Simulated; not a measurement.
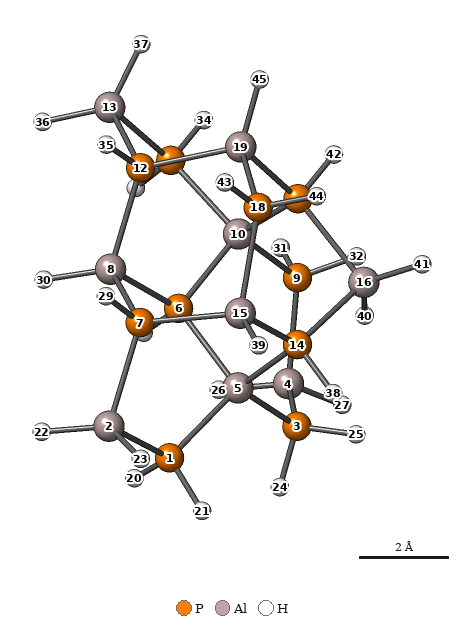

*The structure as given in the input (ball-and-stick view, seen at an oblique angle; atoms are numbered from 1 in the order of the input). Sticks mark near contacts.*

# Molecular dynamics, with input and output: Al$_{9}$P$_{10}$H$_{26}$ (charge +1) (part 1 of 2)

- system: Al$_{9}$P$_{10}$H$_{26}$ (Al9P10 wurtzite ring sphere), charge +1
- method: RKS PBE/6-31G*

The geometry comes from this level: PBE-D4/def2-SVP. Figures and captions count atoms from 1; the log counts them from 0 in places.

### Input file
```yaml
crystal:
  periodic: [false, false, false]
  atoms:
    - {symbol: P, position_ang: [0.557674, -4.040628, -0.205436]}
    - {symbol: Al, position_ang: [0.703512, -4.277947, 2.276023]}
    - {symbol: P, position_ang: [0.688632, -1.785805, -3.523035]}
    - {symbol: Al, position_ang: [-1.139068, -0.657932, -4.705499]}
    - {symbol: Al, position_ang: [0.719077, -1.844280, -1.120456]}
    - {symbol: P, position_ang: [-1.174209, -0.676364, -0.281283]}
    - {symbol: P, position_ang: [0.668875, -1.886624, 2.770112]}
    - {symbol: Al, position_ang: [-1.367297, -0.787949, 2.156321]}
    - {symbol: P, position_ang: [-1.198591, 1.489557, -3.524142]}
    - {symbol: Al, position_ang: [-1.235365, 1.546732, -1.121759]}
    - {symbol: P, position_ang: [-3.214786, 2.512387, -0.207273]}
    - {symbol: P, position_ang: [-1.298530, 1.524852, 2.769438]}
    - {symbol: Al, position_ang: [-3.355791, 2.744381, 2.275148]}
    - {symbol: P, position_ang: [2.562826, -0.663924, -0.253994]}
    - {symbol: Al, position_ang: [2.731263, -0.865695, 2.145958]}
    - {symbol: Al, position_ang: [2.467708, 1.421391, -1.509179]}
    - {symbol: P, position_ang: [0.710384, 2.549624, -0.255190]}
    - {symbol: P, position_ang: [2.494801, 1.440097, 2.850738]}
    - {symbol: Al, position_ang: [0.617728, 2.798795, 2.144523]}
    - {symbol: H, position_ang: [-0.630908, -4.616730, -0.753229]}
    - {symbol: H, position_ang: [1.530573, -4.847228, -0.873769]}
    - {symbol: H, position_ang: [-0.674464, -4.950739, 2.715175]}
    - {symbol: H, position_ang: [2.187797, -4.824171, 2.500111]}
    - {symbol: H, position_ang: [0.626970, -3.153919, -3.943018]}
    - {symbol: H, position_ang: [1.999202, -1.459890, -3.984834]}
    - {symbol: H, position_ang: [-2.421201, -1.396684, -4.089269]}
    - {symbol: H, position_ang: [-0.757757, -0.438061, -6.233776]}
    - {symbol: H, position_ang: [-2.316071, -1.334979, -0.841696]}
    - {symbol: H, position_ang: [0.668581, -1.838954, 4.203550]}
    - {symbol: H, position_ang: [-2.700011, -1.557227, 2.563547]}
    - {symbol: H, position_ang: [-2.412902, 2.122238, -3.944887]}
    - {symbol: H, position_ang: [-0.259160, 2.459712, -3.986032]}
    - {symbol: H, position_ang: [-4.311979, 1.782847, -0.762780]}
    - {symbol: H, position_ang: [-3.414672, 3.763515, -0.869541]}
    - {symbol: H, position_ang: [-1.257676, 1.501456, 4.202909]}
    - {symbol: H, position_ang: [-4.624607, 1.877164, 2.703073]}
    - {symbol: H, position_ang: [-3.096667, 4.303068, 2.509851]}
    - {symbol: H, position_ang: [3.687890, -1.376069, -0.783153]}
    - {symbol: H, position_ang: [4.080978, -1.547745, 2.636052]}
    - {symbol: H, position_ang: [1.702601, 0.980808, -2.871649]}
    - {symbol: H, position_ang: [3.847517, 2.217016, -1.490962]}
    - {symbol: H, position_ang: [0.658758, 3.879992, -0.784748]}
    - {symbol: H, position_ang: [2.533320, 1.462165, 4.280882]}
    - {symbol: H, position_ang: [3.712827, 2.142575, 2.583935]}
    - {symbol: H, position_ang: [0.702239, 4.309163, 2.633231]}
basis:
  gaussian: {orbitals: "6-31G*"}
total_charge: 1
hamiltonian: {xc: {name: PBE}}
md: {timestep: 0.5 fs, n_steps: 25, ensemble: nve, temperature: 1000, initial_velocities: maxwell_boltzmann, seed: 500}
scf: {omitted_lower_state_checks: [starts]}
```

Launched with:
```bash
dft run in.yaml --threads 2 --pin off --events-out ev --progress --plain --max-ram 32768MiB --backend cuda --devices 0, --max-vram 18GiB
```

### The program's output
```
Functional definition: PBE
  name "PBE"
  cite "Perdew, Burke & Ernzerhof, Phys. Rev. Lett. 77, 3865 (1996) doi:10.1103/PhysRevLett.77.3865"
  parent pbe
  parameter kappa = 0.804
  parameter beta = 0.06672455060314922
  exchange = pbe_x(kappa = kappa, mu = beta*pi^2/3)
  correlation = pbe_c(beta = beta)
these checks for a lower state are left out or cut short: starts
5108 factors; their error is unknown
mean field evaluation 1: about -152595.2497 eV, gradient 4.9e1 eV
mean field evaluation 2: about -152589.2678 eV, gradient 6.7e1 eV
mean field evaluation 4: about -152604.5699 eV, gradient 4.7e0 eV
mean field evaluation 8: about -152604.6507 eV, gradient 1.1e-1 eV
mean field evaluation 16: about -152604.5005 eV, gradient 4.4e-4 eV
mean field -152604.50054516 eV, -5608.1119559891 hartree, gradient 6.9e-5 eV, S^2 0.000000; 0 other end points of the search recorded, 0 dependent functions left out
the calculation of the forces begins
reference -152604.50066790 eV, -5608.1119604998 hartree; 146, 146 occupied and 267, 267 virtual orbitals, 5108 factors
md step     0: t =     0.00 fs  T =  1000.0 K  F+E_penalty+E_count = -152604.50054516 eV  E_kin = 5.558180 eV  conserved = -152598.94236521 eV  (29 SCF iters)
these checks for a lower state are left out or cut short: starts, cluster_reference, orbital_swaps, neighbouring_geometries, increment
5108 factors; their error is unknown
mean field -152604.43838177 eV, -5608.1096715264 hartree, gradient 1.7e-5 eV, S^2 0.000000; 0 other end points of the search recorded, 0 dependent functions left out
the calculation of the forces begins
reference -152604.43850450 eV, -5608.1096760367 hartree; 146, 146 occupied and 267, 267 virtual orbitals, 5108 factors
md step     1: t =     0.50 fs  T =   988.9 K  F+E_penalty+E_count = -152604.43838177 eV  E_kin = 5.496424 eV  conserved = -152598.94195790 eV  (31 SCF iters)
[... from here on the SCF iterations and repeated set-up lines of each step are left out, up to the last step ...]
md step     2: t =     1.00 fs  T =   956.3 K  F+E_penalty+E_count = -152604.25577136 eV  E_kin = 5.315398 eV  conserved = -152598.94037386 eV  (31 SCF iters)
md step     3: t =     1.50 fs  T =   906.9 K  F+E_penalty+E_count = -152603.97850859 eV  E_kin = 5.040723 eV  conserved = -152598.93778553 eV  (31 SCF iters)
md step     4: t =     2.00 fs  T =   848.0 K  F+E_penalty+E_count = -152603.64797376 eV  E_kin = 4.713354 eV  conserved = -152598.93461995 eV  (31 SCF iters)
md step     5: t =     2.50 fs  T =   788.5 K  F+E_penalty+E_count = -152603.31408495 eV  E_kin = 4.382494 eV  conserved = -152598.93159139 eV  (31 SCF iters)
md step     6: t =     3.00 fs  T =   736.7 K  F+E_penalty+E_count = -152603.02428345 eV  E_kin = 4.094811 eV  conserved = -152598.92947198 eV  (31 SCF iters)
md step     7: t =     3.50 fs  T =   698.6 K  F+E_penalty+E_count = -152602.81184285 eV  E_kin = 3.883106 eV  conserved = -152598.92873678 eV  (31 SCF iters)
md step     8: t =     4.00 fs  T =   676.3 K  F+E_penalty+E_count = -152602.68860239 eV  E_kin = 3.759253 eV  conserved = -152598.92934916 eV  (31 SCF iters)
md step     9: t =     4.50 fs  T =   668.3 K  F+E_penalty+E_count = -152602.64536504 eV  E_kin = 3.714524 eV  conserved = -152598.93084133 eV  (31 SCF iters)
md step    10: t =     5.00 fs  T =   670.4 K  F+E_penalty+E_count = -152602.65877642 eV  E_kin = 3.726159 eV  conserved = -152598.93261700 eV  (31 SCF iters)
md step    11: t =     5.50 fs  T =   677.6 K  F+E_penalty+E_count = -152602.70029776 eV  E_kin = 3.766068 eV  conserved = -152598.93422976 eV  (31 SCF iters)
md step    12: t =     6.00 fs  T =   685.1 K  F+E_penalty+E_count = -152602.74323801 eV  E_kin = 3.807772 eV  conserved = -152598.93546616 eV  (31 SCF iters)
md step    13: t =     6.50 fs  T =   689.1 K  F+E_penalty+E_count = -152602.76640000 eV  E_kin = 3.830098 eV  conserved = -152598.93630159 eV  (31 SCF iters)
md step    14: t =     7.00 fs  T =   686.9 K  F+E_penalty+E_count = -152602.75496458 eV  E_kin = 3.818182 eV  conserved = -152598.93678277 eV  (31 SCF iters)
md step    15: t =     7.50 fs  T =   677.0 K  F+E_penalty+E_count = -152602.70007510 eV  E_kin = 3.763121 eV  conserved = -152598.93695397 eV  (31 SCF iters)
md step    16: t =     8.00 fs  T =   658.7 K  F+E_penalty+E_count = -152602.59827622 eV  E_kin = 3.661447 eV  conserved = -152598.93682875 eV  (31 SCF iters)
md step    17: t =     8.50 fs  T =   632.4 K  F+E_penalty+E_count = -152602.45137812 eV  E_kin = 3.514999 eV  conserved = -152598.93637907 eV  (31 SCF iters)
md step    18: t =     9.00 fs  T =   599.3 K  F+E_penalty+E_count = -152602.26676342 eV  E_kin = 3.331184 eV  conserved = -152598.93557902 eV  (14 SCF iters)
md step    19: t =     9.50 fs  T =   561.9 K  F+E_penalty+E_count = -152602.05755765 eV  E_kin = 3.123082 eV  conserved = -152598.93447581 eV  (31 SCF iters)
md step    20: t =    10.00 fs  T =   523.3 K  F+E_penalty+E_count = -152601.84173057 eV  E_kin = 2.908502 eV  conserved = -152598.93322813 eV  (31 SCF iters)
md step    21: t =    10.50 fs  T =   487.1 K  F+E_penalty+E_count = -152601.63943194 eV  E_kin = 2.707318 eV  conserved = -152598.93211405 eV  (31 SCF iters)
md step    22: t =    11.00 fs  T =   456.5 K  F+E_penalty+E_count = -152601.46865679 eV  E_kin = 2.537227 eV  conserved = -152598.93142966 eV  (31 SCF iters)
md step    23: t =    11.50 fs  T =   433.5 K  F+E_penalty+E_count = -152601.34071927 eV  E_kin = 2.409371 eV  conserved = -152598.93134820 eV  (31 SCF iters)
md step    24: t =    12.00 fs  T =   418.5 K  F+E_penalty+E_count = -152601.25766531 eV  E_kin = 2.325853 eV  conserved = -152598.93181241 eV  (31 SCF iters)
these checks for a lower state are left out or cut short: starts, cluster_reference, orbital_swaps, neighbouring_geometries, increment
5108 factors; their error is unknown
mean field evaluation 192: about -152601.2129 eV, gradient 1.9e-1 eV
mean field -152601.21302597 eV, -5607.9911418872 hartree, gradient 1.7e-5 eV, S^2 0.000000; 0 other end points of the search recorded, 0 dependent functions left out
the calculation of the forces begins
reference -152601.21314903 eV, -5607.9911464094 hartree; 146, 146 occupied and 267, 267 virtual orbitals, 5108 factors
these checks for a lower state are left out or cut short: starts
5108 factors; their error is unknown
mean field -152601.21302597 eV, -5607.9911418872 hartree, gradient 1.7e-5 eV, S^2 0.000000; 0 other end points of the search recorded, 0 dependent functions left out
the calculation of the forces begins
reference -152601.21314903 eV, -5607.9911464094 hartree; 146, 146 occupied and 267, 267 virtual orbitals, 5108 factors
md step    25: t =    12.50 fs  T =   410.3 K  F+E_penalty+E_count = -152601.21302597 eV  E_kin = 2.280438 eV  conserved = -152598.93258846 eV  (14 SCF iters)
```

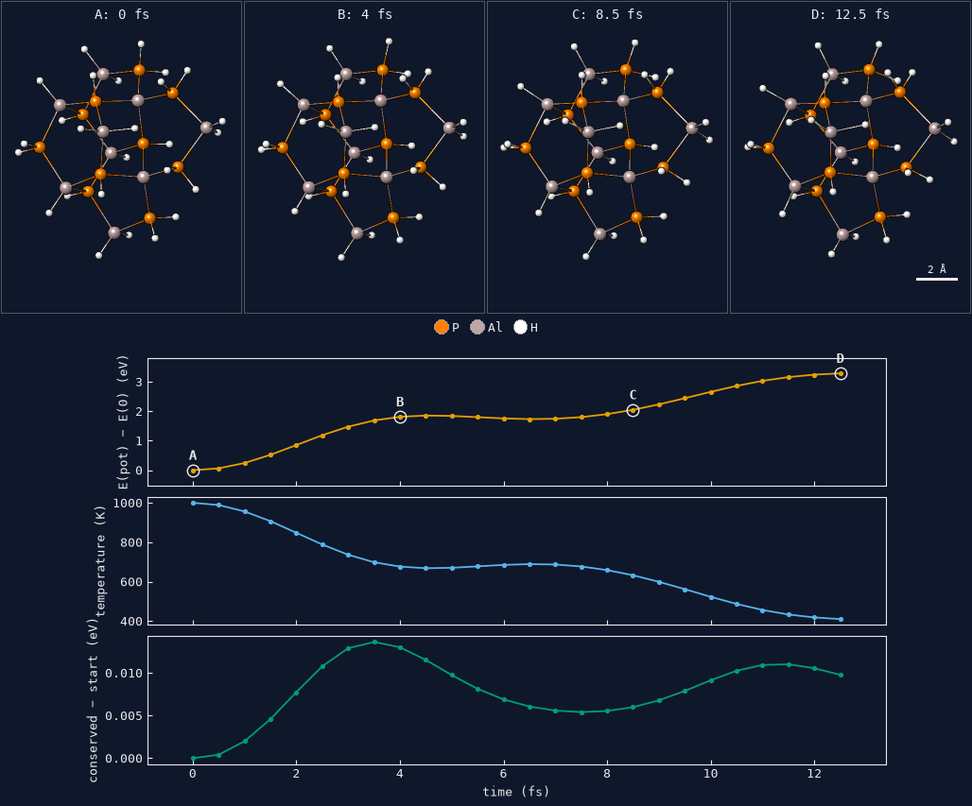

*Frames of the molecular dynamics (ball-and-stick, seen at a tilt) above the curves, on which the letters mark them.*

The trajectory kept here has 26 frames over 12.5 fs. The temperature starts at 1000 K, ranges from 410 to 1000 K and averages 557 K over the second half. The potential energy ends 3.288 eV above its first value. The conserved quantity stays within 0.014 eV. After an unweighted best fit of the last frame on the first, the root-mean-square displacement is 0.30 Å, and H34 has moved furthest (0.71 Å).

```
Total energy: -152601.21314903 eV, -5607.9911464094 hartree
Atom 0 at     0.434371    -4.028081    -0.208519 Å, force    -0.611831    -0.326264     0.360100 eV/Å
Atom 1 at     0.748649    -4.356088     2.330356 Å, force    -1.514723     1.352051    -0.429372 eV/Å
Atom 2 at     0.720463    -1.799293    -3.485331 Å, force    -1.687876     0.969990     0.410779 eV/Å
Atom 3 at    -1.070049    -0.673409    -4.709592 Å, force     0.381420     0.038751    -1.126385 eV/Å
Atom 4 at     0.726311    -1.843279    -1.134068 Å, force     0.035576    -0.391820     0.185133 eV/Å
Atom 5 at    -1.184016    -0.723692    -0.316499 Å, force    -0.389921     0.284639     0.125197 eV/Å
Atom 6 at     0.681963    -1.853779     2.777876 Å, force     0.296919    -0.524516    -0.310733 eV/Å
Atom 7 at    -1.379486    -0.772547     2.115253 Å, force     0.935093    -0.022047     0.080600 eV/Å
Atom 8 at    -1.181455     1.560606    -3.454026 Å, force    -1.207566     0.358699    -0.897006 eV/Å
Atom 9 at    -1.092451     1.571030    -1.181327 Å, force    -1.530987    -0.192618     0.999731 eV/Å
Atom 10 at    -3.295107     2.509042    -0.198888 Å, force     0.268673    -3.025187    -0.536271 eV/Å
```

Time and hardware: the run behind this (45 atoms in its input) took 2.6 min of wall time on one NVIDIA H100 GPU, with 2 threads of AMD EPYC 7R13. The host and GPU were shared with other jobs. The program was a development build.
